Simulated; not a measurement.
# H₂O (triplet): from Hartree-Fock to the top rungs at distance H1–H2 along a hydrogen transfer = 0.811 Å, cc-pVDZ

Aim: climb from Hartree-Fock through coupled cluster and multireference methods for H₂O (triplet) at one geometry and basis, and see what each rung misses.

The runs use an electronic-structure code, Gaussian basis; cc-pVDZ, core rule «outside noble gas», up to 1 orbitals frozen.

The runs, in order: UHF; CCSD(T) on ROHF; CCSD(T) on UHF; BCCD(T) on ROHF; CISD; CCSDT(Q) on ROHF; CCSDT(Q) on UHF; CCSDTQ on ROHF; CCSDTQ on UHF; CASSCF and MRCISD+Q, 4 electrons in 4 orbitals; CASSCF and NEVPT2, 4 electrons in 4 orbitals; CASSCF and MRCISD+Q, 8 electrons in 6 orbitals; CASSCF and NEVPT2, 8 electrons in 6 orbitals; Full CI.

## (1) The geometry

The geometry derives from fragments relaxed apart (PBE0/def2-TZVP) and kept rigid, so it is no stationary point. A hydrogen atom is moved between rigid fragments.

3 atoms, charge 0, spin multiplicity 3.

Atoms are counted from 1 here; the program's logs count them from 0.

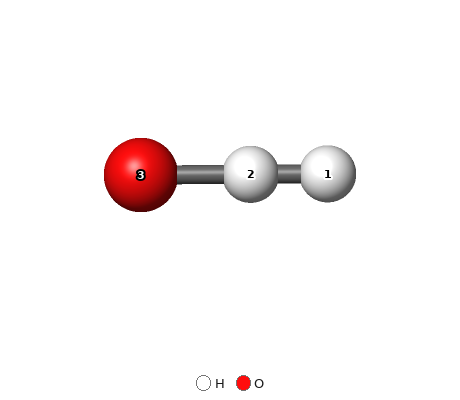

The geometry (hydrogen white, oxygen red); atoms are numbered from 1 in the order of the file.

In the tables R marks a restricted open-shell determinant and U an unrestricted one; 'pair' is the active space of 4 electrons in 4 orbitals; 'valence' is the active space of 8 electrons in 6 orbitals; energies count from the table's Hartree-Fock row.

## (2) UHF

in.yaml

```yaml
crystal:
  periodic: [false, false, false]
  atoms:
    - {symbol: H, position_ang: [0.000000, 0.000000, -0.925667]}
    - {symbol: H, position_ang: [0.000000, 0.000000, -0.114667]}
    - {symbol: O, position_ang: [0.000000, 0.000000, 1.040333]}
basis:
  gaussian: {orbitals: cc-pVDZ}
magnetization: {spin_polarized: true, initial_magnetization: 2}
hamiltonian: {xc: hf}
output: {orbitals: {seedname: orbitals}}
```

Started as:

```bash
dft run in.yaml --threads 1 --pin off --events-out ev --progress --plain --max-ram 3968MiB --backend cpu
```

The program printed:

```text
Functional definition: HF
  name "HF"
  cite "Fock, Z. Phys. 61, 126 (1930) doi:10.1007/BF01340294"
  parent pbe
  exchange = exact_x
  correlation = 0
213 factors; integrals over basis functions are off by at most 1.0e-3 eV
mean field evaluation 1: about -2063.7242 eV, gradient 9.0e0 eV
mean field evaluation 2: about -2063.7247 eV, gradient 9.0e0 eV
mean field evaluation 4: about -2064.3352 eV, gradient 1.2e0 eV
mean field evaluation 8: about -2064.3517 eV, gradient 4.3e-4 eV
mean field evaluation 16: about -2062.9828 eV, gradient 1.4e-1 eV
mean field -2064.35169649 eV, -75.8635255781 hartree, gradient 1.0e-5 eV, S^2 2.035857; 0 other end points of the search recorded, 0 dependent functions left out
reference -2064.35169649 eV, -75.8635255781 hartree; 6, 4 occupied and 18, 20 virtual orbitals, 213 factors
Total energy: -2064.35169649 eV, -75.8635255781 hartree
```

It took 0.12 s on 1 thread of AMD EPYC 7R13, shared host.

From the report: ⟨S²⟩ of the determinant 2.036 (pure triplet: 2.00).

## (3) CCSD(T) on ROHF

in.yaml: that of step 2 with these lines changed.

```diff
@@ -8,4 +8,3 @@
   gaussian: {orbitals: cc-pVDZ}
-magnetization: {spin_polarized: true, initial_magnetization: 2}
-hamiltonian: {xc: hf}
-output: {orbitals: {seedname: orbitals}}
+magnetization: {spin_polarized: false, initial_magnetization: 2}
+correlation: {method: ccsd_t, electrons: outside_noble_gas}
```

The command is unchanged.

The program printed, shortened:

```text
Functional definition: HF
  name "HF"
  cite "Fock, Z. Phys. 61, 126 (1930) doi:10.1007/BF01340294"
  parent pbe
[...]
213 factors; integrals over basis functions are off by at most 1.0e-3 eV
[...]
mean field -2063.93301418 eV, -75.8481392870 hartree, gradient 6.9e-6 eV, S^2 2.000000; 8 other end points of the search recorded, 0 dependent functions left out
[...]
determinant -2063.93301418 eV, -75.8481392870 hartree, with singles and doubles -2069.04074751 eV, -76.0358450250 hartree
determinant -2062.82129597 eV, -75.8072843963 hartree, with singles and doubles -2067.31530312 eV, -75.9724361131 hartree
1 core orbitals not correlated: weight in the atoms' cores, before any rotation towards them, 1.000 or more for the frozen orbitals, at most 0.000 for the correlated occupied ones
reference -2063.93301418 eV, -75.8481392870 hartree; 5, 3 occupied and 18, 20 virtual orbitals, 213 factors
second order -4.28777322 eV of doubles, -0.22992473 eV of singles
cycle   1  -5.10772185 eV  change    1.1e-5 eV  update   2.7e-4
[...]
cycle   6  -5.10781703 eV  change   -5.9e-6 eV  update   1.9e-6
perturbative correction -0.06543619 eV, -0.0024047356 hartree
Total energy: -2069.10626740 eV, -76.0382528364 hartree
```

Wall time 0.64 s (1 thread of AMD EPYC 7R13, shared host).

From the report: correlation -5.1733 eV; T1 0.033; largest double amplitude 0.07.

## (4) CCSD(T) on UHF

in.yaml: that of step 3 with these lines changed.

```diff
@@ -8,3 +8,3 @@
   gaussian: {orbitals: cc-pVDZ}
-magnetization: {spin_polarized: false, initial_magnetization: 2}
+magnetization: {spin_polarized: true, initial_magnetization: 2}
 correlation: {method: ccsd_t, electrons: outside_noble_gas}
```

The command is unchanged.

The program printed, shortened:

```text
Functional definition: HF
  name "HF"
  cite "Fock, Z. Phys. 61, 126 (1930) doi:10.1007/BF01340294"
  parent pbe
[...]
213 factors; integrals over basis functions are off by at most 1.0e-3 eV
[...]
mean field -2064.35169649 eV, -75.8635255781 hartree, gradient 1.5e-6 eV, S^2 2.035857; 6 other end points of the search recorded, 0 dependent functions left out
determinant -2064.35169649 eV, -75.8635255781 hartree, with singles and doubles -2069.04824453 eV, -76.0361205351 hartree
determinant -2062.98280180 eV, -75.8132196262 hartree, with singles and doubles -2067.31803194 eV, -75.9725363954 hartree
1 core orbitals not correlated: weight in the atoms' cores, before any rotation towards them, 1.000 or more for the frozen orbitals, at most 0.000 for the correlated occupied ones
reference -2064.35169649 eV, -75.8635255781 hartree; 5, 3 occupied and 18, 20 virtual orbitals, 213 factors
second order -4.07439674 eV of doubles, -0.00000000 eV of singles
cycle   1  -4.69653376 eV  change    1.4e-5 eV  update   5.2e-4
[...]
cycle   7  -4.69685909 eV  change   -1.9e-6 eV  update   5.1e-7
perturbative correction -0.05920853 eV, -0.0021758732 hartree
Total energy: -2069.10776410 eV, -76.0383078390 hartree
```

Wall time 0.57 s (1 thread of AMD EPYC 7R13, shared host).

From the report: ⟨S²⟩ of the determinant 2.036 (pure triplet: 2.00); correlation -4.7561 eV; T1 0.017; largest double amplitude 0.07.

## (5) BCCD(T) on ROHF

in.yaml: that of step 4 with these lines changed.

```diff
@@ -8,3 +8,3 @@
   gaussian: {orbitals: cc-pVDZ}
-magnetization: {spin_polarized: true, initial_magnetization: 2}
-correlation: {method: ccsd_t, electrons: outside_noble_gas}
+magnetization: {spin_polarized: false, initial_magnetization: 2}
+correlation: {method: bccd_t, electrons: outside_noble_gas}
```

The command is unchanged.

The program printed, shortened:

```text
Functional definition: HF
  name "HF"
  cite "Fock, Z. Phys. 61, 126 (1930) doi:10.1007/BF01340294"
  parent pbe
[...]
213 factors; integrals over basis functions are off by at most 1.0e-3 eV
[...]
mean field -2063.93301418 eV, -75.8481392870 hartree, gradient 6.9e-6 eV, S^2 2.000000; 8 other end points of the search recorded, 0 dependent functions left out
[...]
determinant -2063.93301418 eV, -75.8481392870 hartree, with singles and doubles -2069.04074751 eV, -76.0358450250 hartree
determinant -2062.82129597 eV, -75.8072843963 hartree, with singles and doubles -2067.31530312 eV, -75.9724361131 hartree
1 core orbitals not correlated: weight in the atoms' cores, before any rotation towards them, 1.000 or more for the frozen orbitals, at most 0.000 for the correlated occupied ones
reference -2063.93301418 eV, -75.8481392870 hartree; 5, 3 occupied and 18, 20 virtual orbitals, 213 factors
second order -4.28777322 eV of doubles, -0.22992473 eV of singles
cycle   1  -5.11177192 eV  change   -4.0e-3 eV  update   7.6e-3
[...]
cycle   8  -5.10752566 eV  change   -5.0e-6 eV  update   5.4e-6
perturbative correction -0.06529342 eV, -0.0023994888 hartree
Total energy: -2069.10583325 eV, -76.0382368817 hartree
```

Run time: 0.76 s. Hardware: 1 thread of AMD EPYC 7R13, shared host.

From the report: correlation -5.1728 eV; largest double amplitude 0.07.

## (6) CISD

in.yaml: that of step 5 with these lines changed.

```diff
@@ -9,2 +9,2 @@
 magnetization: {spin_polarized: false, initial_magnetization: 2}
-correlation: {method: bccd_t, electrons: outside_noble_gas}
+correlation: {active_space: {ras: {orbitals: [3, 2, 18], electrons: 8, max_holes: 2, max_particles: 2}, fixed_orbitals: true}}
```

Same command.

The program printed:

```text
Functional definition: HF
  name "HF"
  cite "Fock, Z. Phys. 61, 126 (1930) doi:10.1007/BF01340294"
  parent pbe
  exchange = exact_x
  correlation = 0
213 factors; integrals over basis functions are off by at most 1.0e-3 eV
mean field evaluation 1: about -2063.3789 eV, gradient 9.1e0 eV
mean field evaluation 2: about -2063.3792 eV, gradient 9.1e0 eV
mean field evaluation 4: about -2063.8778 eV, gradient 1.5e0 eV
mean field evaluation 8: about -2063.9319 eV, gradient 2.6e-1 eV
mean field evaluation 16: about -2063.9330 eV, gradient 2.4e-5 eV
mean field evaluation 32: about -2063.7411 eV, gradient 6.7e0 eV
mean field -2063.93301418 eV, -75.8481392870 hartree, gradient 6.9e-6 eV, S^2 2.000000; 8 other end points of the search recorded, 0 dependent functions left out
reference -2063.93301418 eV, -75.8481392870 hartree; 6, 4 occupied and 18, 20 virtual orbitals, 213 factors
state -2068.85908172 eV, -76.0291689301 hartree
Total energy: -2068.85908172 eV, -76.0291689301 hartree
```

Wall time 0.54 s (1 thread of AMD EPYC 7R13, shared host).

From the report: 7,214 determinants.

## (7) CCSDT(Q) on ROHF

in.yaml: that of step 6 with these lines changed.

```diff
@@ -9,2 +9,2 @@
 magnetization: {spin_polarized: false, initial_magnetization: 2}
-correlation: {active_space: {ras: {orbitals: [3, 2, 18], electrons: 8, max_holes: 2, max_particles: 2}, fixed_orbitals: true}}
+correlation: {method: ccsdt_q, electrons: outside_noble_gas}
```

Same command.

The program printed, shortened:

```text
Functional definition: HF
  name "HF"
  cite "Fock, Z. Phys. 61, 126 (1930) doi:10.1007/BF01340294"
  parent pbe
[...]
351 factors; integrals over basis functions are off by at most 2.1e-7 eV
[...]
mean field -2063.93303021 eV, -75.8481398761 hartree, gradient 6.9e-6 eV, S^2 2.000000; 8 other end points of the search recorded, 0 dependent functions left out
[...]
determinant -2063.93303021 eV, -75.8481398761 hartree, with singles and doubles -2069.04075776 eV, -76.0358454016 hartree
determinant -2062.82131209 eV, -75.8072849890 hartree, with singles and doubles -2067.31531787 eV, -75.9724366549 hartree
1 core orbitals not correlated: weight in the atoms' cores, before any rotation towards them, 1.000 or more for the frozen orbitals, at most 0.000 for the correlated occupied ones
reference -2063.93303021 eV, -75.8481398761 hartree; 5, 3 occupied and 18, 20 virtual orbitals, 351 factors
second order -4.28778499 eV of doubles, -0.22992312 eV of singles
cycle   1  -4.91443793 eV  change   -3.9e-1 eV  update   5.3e-2
[...]
cycle  14  -5.18178038 eV  change   -5.7e-7 eV  update   2.7e-7
perturbative correction -0.00641626 eV, -0.0002357934 hartree
Total energy: -2069.12122685 eV, -76.0388025861 hartree
```

Wall time 3.5 s (1 thread of AMD EPYC 7R13, shared host).

From the report: correlation -5.1882 eV; T1 0.032; largest double amplitude 0.07.

## (8) CCSDT(Q) on UHF

in.yaml: that of step 7 with these lines changed.

```diff
@@ -8,3 +8,3 @@
   gaussian: {orbitals: cc-pVDZ}
-magnetization: {spin_polarized: false, initial_magnetization: 2}
+magnetization: {spin_polarized: true, initial_magnetization: 2}
 correlation: {method: ccsdt_q, electrons: outside_noble_gas}
```

Same command.

The program printed, shortened:

```text
Functional definition: HF
  name "HF"
  cite "Fock, Z. Phys. 61, 126 (1930) doi:10.1007/BF01340294"
  parent pbe
[...]
351 factors; integrals over basis functions are off by at most 2.1e-7 eV
[...]
mean field -2064.35170991 eV, -75.8635260712 hartree, gradient 1.5e-6 eV, S^2 2.035857; 6 other end points of the search recorded, 0 dependent functions left out
determinant -2064.35170991 eV, -75.8635260712 hartree, with singles and doubles -2069.04825499 eV, -76.0361209194 hartree
determinant -2062.98281854 eV, -75.8132202413 hartree, with singles and doubles -2067.31804698 eV, -75.9725369480 hartree
1 core orbitals not correlated: weight in the atoms' cores, before any rotation towards them, 1.000 or more for the frozen orbitals, at most 0.000 for the correlated occupied ones
reference -2064.35170991 eV, -75.8635260712 hartree; 5, 3 occupied and 18, 20 virtual orbitals, 351 factors
second order -4.07440896 eV of doubles, -0.00000000 eV of singles
cycle   1  -4.49161093 eV  change   -4.2e-1 eV  update   4.8e-2
[...]
cycle  14  -4.76444290 eV  change   -8.7e-7 eV  update   4.6e-7
perturbative correction -0.00599179 eV, -0.0002201940 hartree
Total energy: -2069.12214459 eV, -76.0388363122 hartree
```

It took 3 s on 1 thread of AMD EPYC 7R13, shared host.

From the report: ⟨S²⟩ of the determinant 2.036 (pure triplet: 2.00); correlation -4.7704 eV; T1 0.017; largest double amplitude 0.07.

## (9) CCSDTQ on ROHF

in.yaml: that of step 8 with these lines changed.

```diff
@@ -8,3 +8,3 @@
   gaussian: {orbitals: cc-pVDZ}
-magnetization: {spin_polarized: true, initial_magnetization: 2}
-correlation: {method: ccsdt_q, electrons: outside_noble_gas}
+magnetization: {spin_polarized: false, initial_magnetization: 2}
+correlation: {method: ccsdtq, electrons: outside_noble_gas}
```

Started as:

```bash
dft run in.yaml --threads 2 --pin off --events-out ev --progress --plain --max-ram 23808MiB --backend cuda --devices 0, --max-vram 18GiB
```

The program printed, shortened:

```text
Functional definition: HF
  name "HF"
  cite "Fock, Z. Phys. 61, 126 (1930) doi:10.1007/BF01340294"
  parent pbe
[...]
351 factors; integrals over basis functions are off by at most 2.1e-7 eV
[...]
mean field -2063.93303021 eV, -75.8481398761 hartree, gradient 6.9e-6 eV, S^2 2.000000; 8 other end points of the search recorded, 0 dependent functions left out
[...]
determinant -2063.93303021 eV, -75.8481398761 hartree, with singles and doubles -2069.04075775 eV, -76.0358454011 hartree
determinant -2062.82131209 eV, -75.8072849890 hartree, with singles and doubles -2067.31531791 eV, -75.9724366567 hartree
1 core orbitals not correlated: weight in the atoms' cores, before any rotation towards them, 1.000 or more for the frozen orbitals, at most 0.000 for the correlated occupied ones
reference -2063.93303021 eV, -75.8481398761 hartree; 5, 3 occupied and 18, 20 virtual orbitals, 351 factors
second order -4.28778499 eV of doubles, -0.22992312 eV of singles
cycle   1  -4.91443899 eV  change   -3.9e-1 eV  update   5.3e-2
[...]
cycle  15  -5.18846955 eV  change   -3.4e-7 eV  update   2.9e-7
Total energy: -2069.12149976 eV, -76.0388126152 hartree
```

It took 9.5 s on 1 × H100 (card shared with other runs) with 2 threads of AMD EPYC 7R13, shared host; peak host memory 0.83 GiB.

From the report: correlation -5.1885 eV; T1 0.033; largest double amplitude 0.07.

## (10) CCSDTQ on UHF

in.yaml: that of step 9 with these lines changed.

```diff
@@ -8,3 +8,3 @@
   gaussian: {orbitals: cc-pVDZ}
-magnetization: {spin_polarized: false, initial_magnetization: 2}
+magnetization: {spin_polarized: true, initial_magnetization: 2}
 correlation: {method: ccsdtq, electrons: outside_noble_gas}
```

Same command.

The program printed, shortened:

```text
Functional definition: HF
  name "HF"
  cite "Fock, Z. Phys. 61, 126 (1930) doi:10.1007/BF01340294"
  parent pbe
[...]
351 factors; integrals over basis functions are off by at most 2.1e-7 eV
[...]
mean field -2064.35170991 eV, -75.8635260712 hartree, gradient 1.5e-6 eV, S^2 2.035857; 6 other end points of the search recorded, 0 dependent functions left out
determinant -2064.35170991 eV, -75.8635260712 hartree, with singles and doubles -2069.04825474 eV, -76.0361209106 hartree
determinant -2062.98281854 eV, -75.8132202413 hartree, with singles and doubles -2067.31804704 eV, -75.9725369503 hartree
1 core orbitals not correlated: weight in the atoms' cores, before any rotation towards them, 1.000 or more for the frozen orbitals, at most 0.000 for the correlated occupied ones
reference -2064.35170991 eV, -75.8635260712 hartree; 5, 3 occupied and 18, 20 virtual orbitals, 351 factors
second order -4.07440896 eV of doubles, -0.00000000 eV of singles
cycle   1  -4.49161184 eV  change   -4.2e-1 eV  update   4.8e-2
[...]
cycle  15  -4.77085735 eV  change   -4.7e-7 eV  update   4.3e-7
Total energy: -2069.12256726 eV, -76.0388518451 hartree
```

Run time: 7 s. Hardware: 1 × H100 (card shared with other runs) with 2 threads of AMD EPYC 7R13, shared host; peak host memory 0.83 GiB.

From the report: ⟨S²⟩ of the determinant 2.036 (pure triplet: 2.00); correlation -4.7709 eV; T1 0.017; largest double amplitude 0.07.

## (11) CASSCF and MRCISD+Q, 4 electrons in 4 orbitals

in.yaml: that of step 10 with these lines changed.

```diff
@@ -8,3 +8,3 @@
   gaussian: {orbitals: cc-pVDZ}
-magnetization: {spin_polarized: true, initial_magnetization: 2}
-correlation: {method: ccsdtq, electrons: outside_noble_gas}
+magnetization: {spin_polarized: false, initial_magnetization: 2}
+correlation: {method: fic_mrcisd_q, electrons: outside_noble_gas, active_space: {window: {electrons: 4, orbitals: 4}}}
```

Started as:

```bash
dft run in.yaml --threads 1 --pin off --events-out ev --progress --plain --max-ram 3968MiB --backend cpu
```

The program printed, shortened:

```text
Functional definition: HF
  name "HF"
  cite "Fock, Z. Phys. 61, 126 (1930) doi:10.1007/BF01340294"
  parent pbe
[...]
213 factors; integrals over basis functions are off by at most 1.0e-3 eV
[...]
mean field -2063.93301418 eV, -75.8481392870 hartree, gradient 6.9e-6 eV, S^2 2.000000; 8 other end points of the search recorded, 0 dependent functions left out
reference -2063.93301418 eV, -75.8481392870 hartree; 6, 4 occupied and 18, 20 virtual orbitals, 213 factors
state -2064.79383852 eV, -75.8797739981 hartree
contracted CI cycle   1: correlation 0.00000000 eV, 0.0000000000 hartree, residual 2.21e1 eV
contracted CI cycle   2: correlation -4.03980885 eV, -0.1484602370 hartree, residual 2.88e0 eV
contracted CI cycle   3: correlation -4.13244724 eV, -0.1518646352 hartree, residual 6.71e-1 eV
contracted CI cycle   4: correlation -4.13771734 eV, -0.1520583075 hartree, residual 1.55e-1 eV
contracted CI cycle   5: correlation -4.13800811 eV, -0.1520689933 hartree, residual 5.05e-2 eV
contracted CI cycle   6: correlation -4.13803902 eV, -0.1520701291 hartree, residual 1.68e-2 eV
contracted CI cycle   7: correlation -4.13804250 eV, -0.1520702568 hartree, residual 5.25e-3 eV
contracted CI cycle   8: correlation -4.13804286 eV, -0.1520702701 hartree, residual 1.64e-3 eV
contracted CI cycle   9: correlation -4.13804289 eV, -0.1520702714 hartree, residual 5.27e-4 eV
state -2064.79383852 eV, -75.8797739981 hartree; corrected -2069.10349341 eV, -76.0381508942 hartree
Total energy: -2069.10349341 eV, -76.0381508942 hartree
```

Run time: 0.58 s. Hardware: 1 thread of AMD EPYC 7R13, shared host.

From the report: 18 determinants; active occupations 1.97, 1.00, 1.00, 0.03.

## (12) CASSCF and NEVPT2, 4 electrons in 4 orbitals

in.yaml: that of step 11 with these lines changed.

```diff
@@ -9,2 +9,2 @@
 magnetization: {spin_polarized: false, initial_magnetization: 2}
-correlation: {method: fic_mrcisd_q, electrons: outside_noble_gas, active_space: {window: {electrons: 4, orbitals: 4}}}
+correlation: {method: sc_nevpt2, electrons: outside_noble_gas, active_space: {window: {electrons: 4, orbitals: 4}}}
```

The command is unchanged.

The program printed:

```text
Functional definition: HF
  name "HF"
  cite "Fock, Z. Phys. 61, 126 (1930) doi:10.1007/BF01340294"
  parent pbe
  exchange = exact_x
  correlation = 0
213 factors; integrals over basis functions are off by at most 1.0e-3 eV
mean field evaluation 1: about -2063.3789 eV, gradient 9.1e0 eV
mean field evaluation 2: about -2063.3792 eV, gradient 9.1e0 eV
mean field evaluation 4: about -2063.8778 eV, gradient 1.5e0 eV
mean field evaluation 8: about -2063.9319 eV, gradient 2.6e-1 eV
mean field evaluation 16: about -2063.9330 eV, gradient 2.4e-5 eV
mean field evaluation 32: about -2063.7411 eV, gradient 6.7e0 eV
mean field -2063.93301418 eV, -75.8481392870 hartree, gradient 6.9e-6 eV, S^2 2.000000; 8 other end points of the search recorded, 0 dependent functions left out
reference -2063.93301418 eV, -75.8481392870 hartree; 6, 4 occupied and 18, 20 virtual orbitals, 213 factors
state -2064.79383852 eV, -75.8797739981 hartree
state -2064.79383852 eV, -75.8797739981 hartree; corrected -2068.58454574 eV, -76.0190799190 hartree
Total energy: -2068.58454574 eV, -76.0190799190 hartree
```

It took 0.3 s on 1 thread of AMD EPYC 7R13, shared host.

From the report: 18 determinants; active occupations 1.97, 1.00, 1.00, 0.03.

(Part 1 of 2 ends here.)
